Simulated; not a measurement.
# Trilayer P: surface electronic structure, part 2 of 3

How far below the vacuum do the levels of trilayer P lie, and where along the normal do they sit?

DFT, PBEsol, plane-wave PAW, default files, scalar-relativistic.

So far, work function, upper face (eV): step 2 (relaxing the atoms) 4.57.

**3. Layer-resolved bands, DOS and potential**

This is the main run. States are solved along the surface zone's path and weighed by where they lie along the normal, since photoemission sees the top layers.

input.yaml reads:

```yaml
crystal:
  lattice:
    - [4.3793, 0.0, 0.0]
    - [0.0, 3.3164, 0.0]
    - [0.0, 0.0, 27.61476816]
  atoms:
    - { symbol: P, position: [0.4189490895, 0.0, 0.7163862854] }
    - { symbol: P, position: [0.0810509105, 0.5, 0.7163862854] }
    - { symbol: P, position: [0.9201874729, 0.5, 0.6393561502] }
    - { symbol: P, position: [0.5798125271, 0.0, 0.6393561502] }
    - { symbol: P, position: [0.4203163526, 0.5, 0.5385520857] }
    - { symbol: P, position: [0.0796836474, 0.0, 0.5385520857] }
    - { symbol: P, position: [0.9203163526, 0.0, 0.4614479143] }
    - { symbol: P, position: [0.5796836474, 0.5, 0.4614479143] }
    - { symbol: P, position: [0.4201874729, 0.0, 0.3606438498] }
    - { symbol: P, position: [0.0798125271, 0.5, 0.3606438498] }
    - { symbol: P, position: [0.9189490895, 0.5, 0.2836137146] }
    - { symbol: P, position: [0.5810509105, 0.0, 0.2836137146] }
kpoints:
  mp_grid: { grid: [6, 8, 1] }
scf:
  occupations: { method: fermi_dirac, width: 0.02 }
  n_extra_bands: 13
hamiltonian:
  xc: pbesol
  pseudopotentials: { kind: paw }
output:
  forces: true
  write_potential: true
  volumetric_format: []
  efg: { contact_densities: true }
  dos:
    projected: true
    de: 0.05
    e_range: [-30, 12]
    method: { smearing: { sigma: 0.12, scheme: gaussian } }
  eigenstates:
    kpoints:
      - [0.5, 0.0, 0.0]
      - [0.4375, 0.0, 0.0]
      - [0.375, 0.0, 0.0]
      - [0.3125, 0.0, 0.0]
      - [0.25, 0.0, 0.0]
      - [0.1875, 0.0, 0.0]
      # [... 28 more points ...]
      - [0.5, 0.1, 0.0]
      - [0.5, 0.05, 0.0]
    e_range: [-8.0, 6.0]
    unfold:
      supercell_matrix: [[1, 0, 0], [0, 1, 0], [0, 0, 1]]
      layers:
        axis: 3
        edges: [0.138764, 0.411046, 0.411146, 0.588853, 0.588953, 0.861235]
```

Launch:

```sh
dft run input.yaml --threads 4 --pin off --max-ram 10240MiB --backend cpu --events-out ev --progress --plain --runs-dir out
```

Numbers of over 12 decimals in the logs are rounded to 6 here.

Log:

```text
[...]
Crystal: 12 atoms, lattice volume = 401.063 Å³
Basis set: ecut = 420 eV, 7893 PW (Γ), exchange–correlation on 60×48×384 points (8 copies of the dense FFT grid, shifted against one another)
Bands: 43, of which v1, the nominal top of the filled ones, is band 30 counted from 1 (29 counted from 0)
Symmetry: 8 space group operations
[...]
k-points: 20 of 48
[...]
SCF iter   1: F=—  HF=-8880.137912 eV  |F-HF|=—  |Δ(HF+E_count)|=         —  Δρ=2.65e-3  dr2=1.60e-1  ethr=1.77e-3  ⟨swp⟩=9.9  Hψ=5290  notcnv=0  defer=5
[...]
SCF iter   8: F=-8880.123314 eV  HF=-8880.123314 eV  |F-HF|=7.03e-9  |Δ(HF+E_count)|=   5.06e-8  Δρ=1.18e-6  dr2=5.63e-9  ethr=1.67e-10  ⟨swp⟩=19.9  Hψ=8140  notcnv=0
SCF 1 converged in 8 iterations: F = -8880.123314 eV  dr2 = 5.63e-9
[...]
NSCF: frozen V_eff on 36 k-points
SCF converged after 8 iterations
Free energy (F): -8880.123314 eV
[...]
Internal energy: -8880.120738 eV  (E = F + TS)
E sigma→0 (E₀):  -8880.122026 eV
Entropy (-TS):   -0.002576 eV (-0.215 meV/atom)
Fermi energy:    2.439255 eV
[...]
--- Forces (eV/Å), atoms counted from 1 ---
  atom   1  P      0.01822681     0.00000000     0.07328047
  atom   2  P     -0.01822681     0.00000000     0.07328047
  atom   3  P      0.01957668    -0.00000000     0.06312242
  atom   4  P     -0.01957668    -0.00000000     0.06312242
  atom   5  P      0.01424208    -0.00000000     0.00719852
  atom   6  P     -0.01424208    -0.00000000     0.00719852
  atom   7  P      0.01424208    -0.00000000    -0.00719852
  atom   8  P     -0.01424208    -0.00000000    -0.00719852
  atom   9  P      0.01957668    -0.00000000    -0.06312242
  atom  10  P     -0.01957668    -0.00000000    -0.06312242
  atom  11  P      0.01822681     0.00000000    -0.07328047
  atom  12  P     -0.01822681     0.00000000    -0.07328047
  max |Σ_I F_I| component: 1.39e-16 eV/Å
--- PAW observables at the nuclei: V_zz in 10²¹ V/m², potentials from the cell's mean, atoms counted from 1 ---
  atom   1  P  V_zz =    -7.846735   η = 0.0403   by run symmetry: allowed
            electrostatic potential = -1487.333524 V   contact ρ = 15968.649849 e/Å³
  atom   2  P  V_zz =    -7.846735   η = 0.0403   by run symmetry: allowed
            electrostatic potential = -1487.333524 V   contact ρ = 15968.649849 e/Å³
  atom   3  P  V_zz =    -6.862344   η = 0.0212   by run symmetry: allowed
            electrostatic potential = -1487.229525 V   contact ρ = 15969.112128 e/Å³
  atom   4  P  V_zz =    -6.862344   η = 0.0212   by run symmetry: allowed
            electrostatic potential = -1487.229525 V   contact ρ = 15969.112128 e/Å³
  atom   5  P  V_zz =    -6.849526   η = 0.0128   by run symmetry: allowed
            electrostatic potential = -1487.206398 V   contact ρ = 15969.183943 e/Å³
  atom   6  P  V_zz =    -6.849526   η = 0.0128   by run symmetry: allowed
            electrostatic potential = -1487.206398 V   contact ρ = 15969.183943 e/Å³
  atom   7  P  V_zz =    -6.849526   η = 0.0128   by run symmetry: allowed
            electrostatic potential = -1487.206398 V   contact ρ = 15969.183943 e/Å³
  atom   8  P  V_zz =    -6.849526   η = 0.0128   by run symmetry: allowed
            electrostatic potential = -1487.206398 V   contact ρ = 15969.183943 e/Å³
  atom   9  P  V_zz =    -6.862344   η = 0.0212   by run symmetry: allowed
            electrostatic potential = -1487.229525 V   contact ρ = 15969.112128 e/Å³
  atom  10  P  V_zz =    -6.862344   η = 0.0212   by run symmetry: allowed
            electrostatic potential = -1487.229525 V   contact ρ = 15969.112128 e/Å³
  atom  11  P  V_zz =    -7.846735   η = 0.0403   by run symmetry: allowed
            electrostatic potential = -1487.333524 V   contact ρ = 15968.649849 e/Å³
  atom  12  P  V_zz =    -7.846735   η = 0.0403   by run symmetry: allowed
            electrostatic potential = -1487.333524 V   contact ρ = 15968.649849 e/Å³
--- Band table (eV; the first three rows and the last of 20) ---
  k-point 0: bands = [... 26 lower, 0.4840, 0.9481, 1.8628, 2.6217, 2.6792, 2.9009, 3.1375, 3.2871, ... 9 higher]
  k-point 1: bands = [... 26 lower, 0.5896, 1.1035, 1.8526, 2.3966, 2.7901, 3.3271, 3.3724, 4.1287, ... 9 higher]
  k-point 2: bands = [... 26 lower, 0.6940, 1.0250, 1.3443, 1.4333, 2.4995, 2.7110, 3.1845, 3.3044, ... 9 higher]
  k-point 19: bands = [... 26 lower, 0.2381, 0.2381, 0.5136, 0.5136, 4.1011, 4.1011, 4.4129, 4.4129, ... 9 higher]
```

Elapsed: 14 s, on 4 threads of Intel Xeon Platinum 8488C (Sapphire Rapids), shared host; peak memory 1 GiB.

This step gave:

| Item | Value |
| --- | --- |
| free energy | -8880.1233 eV |
| energy at zero smearing | -8880.1220 eV |
| smearing term TS | 0.002576 eV |
| Fermi energy | 2.439 eV |
| zero of energy | Fermi level |
| share of occupied states in no projected shell | 0.0165 of the occupied states in the window |
| DOS at the Fermi level | 1.300 states/eV/cell |
| work function, upper face | 4.454 eV |
| work function, lower face | 4.454 eV |

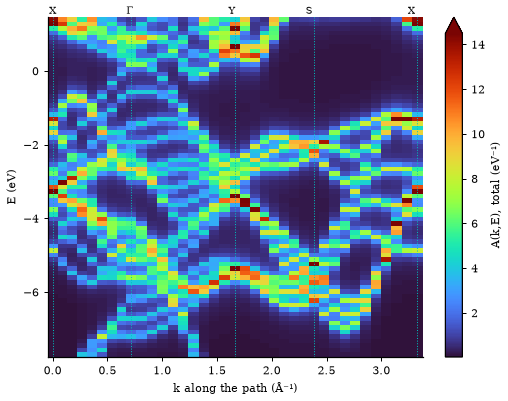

A(k,E), total over k along the path and E. Zero: Fermi level.

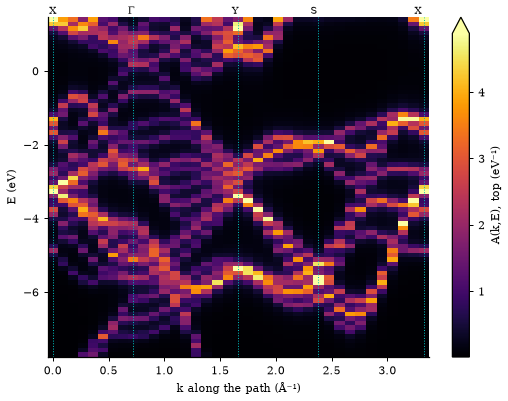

A(k,E), top over k along the path and E. Zero: Fermi level.

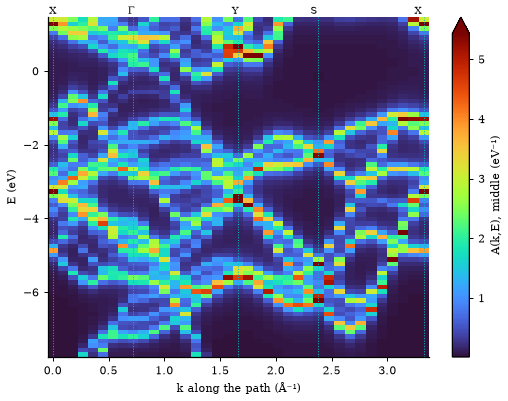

A(k,E), middle over k along the path and E. Zero: Fermi level.

Peaks of A(k,E) at the labelled points: for each region the eleven nearest the zero at most, each over 6 % of that point's highest, and the highest may be left out; weight and spread sum the levels within three half widths or 0.3 eV, so near peaks share levels. Peaks of the spectral function, the first 40 of 90 rows:

```
point  weight on  E (eV)  A (1/eV)  weight near the peak  rms spread of levels (eV)
    X      total   -4.86     8.059                     2                          0
    X      total   -3.82     8.483                     2                          0
    X      total   -3.24     20.43                     6                      0.037
    X      total   -2.72     8.615                     2                          0
    X      total   -1.68     8.966                     2                          0
    X      total   -1.34     15.27                     4                      0.022
    X      total    1.32     16.05                     6                      0.065
    X        top   -4.86      2.09                 0.515                          0
    X        top   -3.82     3.669                 0.882                          0
    X        top   -3.22     7.192                     2                      0.031
    X        top   -2.72     2.743                 0.631                          0
    X        top   -1.68     3.034                 0.677                          0
    X        top   -1.36     5.041                 1.301                      0.021
    X        top    1.38     5.675                 2.002                      0.059
    X     middle   -4.86     3.875                 0.969                          0
    X     middle   -3.82     1.144                 0.235                          0
    X     middle   -3.28      6.88                     2                      0.038
    X     middle   -2.72     3.128                 0.737                          0
    X     middle   -1.68     2.898                 0.646                          0
    X     middle   -1.32     5.462                 1.397                      0.017
    X     middle    1.26     6.559                 1.994                      0.051
    Γ      total   -2.24     5.394                     3                       0.19
    Γ      total   -1.96     4.719                     2                      0.141
    Γ      total    -1.5     4.285                     1                          0
    Γ      total   -0.58     4.238                     1                          0
    Γ      total    0.22     7.795                     3                       0.12
    Γ      total    0.46     5.662                     4                      0.203
    Γ      total    0.72     6.795                     5                      0.182
    Γ      total    0.86     10.03                     4                      0.107
    Γ        top   -2.42     2.494                 1.442                      0.169
    Γ        top   -2.24      1.64                 1.115                      0.199
    Γ        top   -1.96     1.644                 0.621                      0.139
    Γ        top    -1.5     1.133                 0.256                          0
    Γ        top   -0.58     1.943                 0.468                          0
    Γ        top     0.2     2.634                 0.905                      0.113
    Γ        top    0.46     1.493                 1.376                      0.223
    Γ        top     0.7     2.659                 1.581                      0.166
    Γ        top    0.84     3.078                 1.355                      0.113
    Γ     middle   -2.66     2.793                 1.189                      0.127
    Γ     middle   -2.24     2.113                  0.77                      0.141
```

The DOS has structure finer than the step of the table below, so its rows give means over 1 eV, whole bins alone (the curve runs from -17.8 to 2.02 eV). Peaks (eV: height): total -9.8: 7.06, -5.7: 9.52, -4.9: 6.81, -3.6: 9.92, -2.7: 8.44, -1.9: 8.26, 1.3: 6.84; P 3p -6.5: 5.28, -5.7: 8.07, -4.9: 5.69, -3.6: 8.73, -2.7: 7.25, -1.9: 6.74, -1.5: 5.31; P 3s -15.1: 2.30, -14.4: 2.55, -13.8: 3.13, -13.1: 4.56, -12.5: 3.40, -10.3: 3.35, -9.8: 4.15.

The DOS by E, zero at the Fermi level; means over each step; values in states/eV/cell:

```csv
E (eV),total,P 3p,P 3s
-17,0,0,0
-16,0.756,0.125,0.628
-15,2.34,0.600,1.73
-14,3.24,0.934,2.29
-13,4.06,1.12,2.92
-12,1.67,0.479,1.18
-11,1.27,0.505,0.753
-10,5.17,2.07,3.05
-9,2.47,1.10,1.35
-8,1.23,0.607,0.608
-7,3.07,2.39,0.640
-6,6.43,5.69,0.641
-5,5.22,4.34,0.789
-4,7.38,6.40,0.815
-3,5.77,4.99,0.610
-2,6.51,5.35,0.972
-1,3.21,2.65,0.451
0,1.24,0.952,0.158
1,5.86,4.11,0.908
```

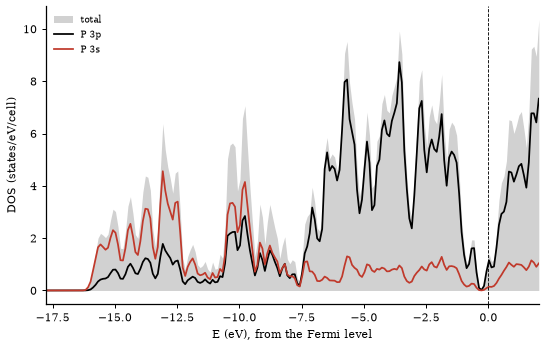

DOS, plotted against E.

This run's widths, added to any smearing of the DOS itself: Gaussian 0.1 eV, Lorentzian 0.2 eV. Table of intensity by binding energy, zero at the Fermi level; values in % of the maximum within 13 eV:

| binding energy (eV) | 21.2 eV | 60 eV | 900 eV | 1486.7 eV | 8047.8 eV |
| --- | --- | --- | --- | --- | --- |
| 0 | 5.91 | 5.68 | 5.11 | 4.17 | 2.43 |
| 2 | 80.3 | 87.6 | 71.5 | 59.0 | 36.5 |
| 4 | 86.1 | 87.9 | 70.5 | 56.5 | 31.2 |
| 6 | 70.5 | 68.3 | 54.9 | 43.1 | 21.8 |
| 8 | 12.6 | 19.3 | 24.0 | 23.2 | 21.2 |
| 10 | 33.3 | 59.1 | 86.0 | 86.1 | 83.9 |
| 12 | - | 21.2 | 33.2 | 34.0 | 34.4 |
| 14 | - | 36.7 | 58.3 | 59.7 | 60.5 |
| 16 | - | 7.34 | 13.6 | 14.2 | 15.0 |

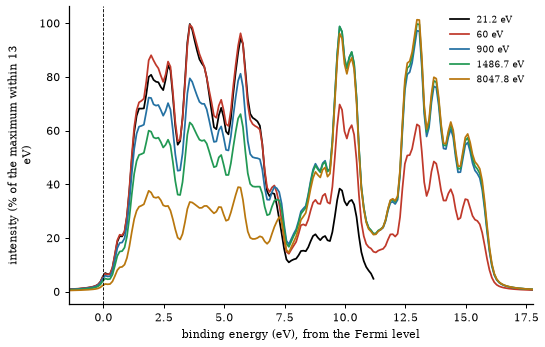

Intensity, plotted against binding energy.

Maxima picked by a test of local sharpness, so broad peaks and shoulders can be missing; peaks within 0.45 eV of a curve's cut are left out. Valence peaks, by row, the first 40 of 69 rows:

```
photon energy (eV)  binding energy (eV)  height (% of the maximum within 13 eV)  main shell  its share (%)
              21.2                10.25                                   34.31        P 3p          78.56
              21.2                  9.8                                   38.87        P 3p          78.74
              21.2                 9.15                                   20.91        P 3p          80.98
              21.2                 8.75                                   21.44        P 3p          82.74
              21.2                 8.25                                   15.38        P 3p          84.62
              21.2                    7                                   37.07        P 3p          95.54
              21.2                  5.7                                   95.06        P 3p          97.32
              21.2                 4.85                                   68.58        P 3p          96.76
              21.2                  3.6                                     100        P 3p           97.9
              21.2                  2.7                                   85.02        P 3p          97.55
              21.2                 1.95                                   81.19        P 3p          96.76
              21.2                  1.5                                   68.49        P 3p          96.79
              21.2                  0.1                                   6.949        P 3p          97.37
                60                   15                                   34.83        P 3s          74.65
                60                14.35                                   38.16        P 3s           72.1
                60                 13.7                                   48.81        P 3s          72.73
                60                   13                                   63.08        P 3s          72.57
                60                10.25                                   62.22        P 3s          60.77
                60                  9.8                                   70.59        P 3s          60.27
                60                 9.15                                   36.92        P 3s          56.91
                60                 8.75                                   34.26        P 3s          54.54
                60                 7.05                                   39.81        P 3p          76.58
                60                  5.7                                   96.55        P 3p          86.63
                60                 4.85                                   71.71        P 3p          84.28
                60                  3.6                                     100        P 3p          89.44
                60                  2.7                                   86.36        P 3p          87.76
                60                 1.95                                   88.32        P 3p          84.75
               900                15.05                                   55.88        P 3s          89.65
               900                 14.4                                   60.65        P 3s           88.3
               900                 13.7                                   77.18        P 3s          88.48
               900                13.05                                   98.61        P 3s          88.47
               900                10.25                                   89.43        P 3s          81.62
               900                  9.8                                     100        P 3s          81.46
               900                 9.15                                   49.33        P 3s           79.3
               900                  8.8                                   47.68        P 3s          77.54
               900                 5.65                                   81.32        P 3p          67.66
               900                 4.85                                   61.94        P 3p          64.66
               900                  3.6                                   79.75        P 3p          74.02
               900                  2.7                                   70.46        P 3p             71
               900                 2.25                                   69.62        P 3p          65.21
```

The planar mean, electrostatic potential oscillates, so the rows of the table below give means over windows of 2.45 Å about each position, cut where the curve ends. Its maxima inside the range that stand out by 2 % of the span (Å: eV): 8.9: -0.858, 11.4: 2.54, 13.8: -0.878, 16.3: 2.54, 18.7: -0.858. Its minima: 7.9: -16.1, 9.9: -16.3, 12.8: -16.2, 14.8: -16.2, 17.7: -16.3, 19.7: -16.1.

From the Fermi level. Planar mean, electrostatic potential against z; means over each step:

| z (Å) | planar mean, electrostatic potential (eV) |
| --- | --- |
| 1.23 | 4.45 |
| 3.68 | 4.45 |
| 6.12 | 2.50 |
| 8.58 | -8.84 |
| 11.03 | -4.26 |
| 13.47 | -8.85 |
| 15.93 | -4.31 |
| 18.38 | -8.79 |
| 20.83 | -2.50 |
| 23.28 | 4.44 |
| 25.73 | 4.45 |

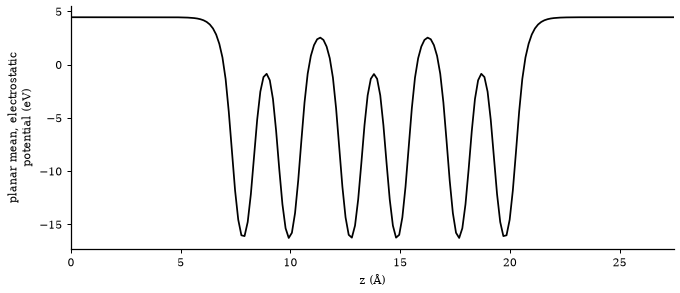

Planar mean, electrostatic potential against z.

[end of part 2 of 3]

[Logs are printed without paths, hosts, clocks, repeated set-up lines and the standing remarks that a program may print on its own settings, such as how far it seeks lower states.]

[Hosts, paths, dates, database ids (printed as entryN), source tags and the programs' standing remarks are cut or masked in the printed files.]

[Maps of the electrostatic potential energy from the program leave out the sawtooth potential of an applied field or a dipole correction, so their vacuum need not be flat; work functions include it.]
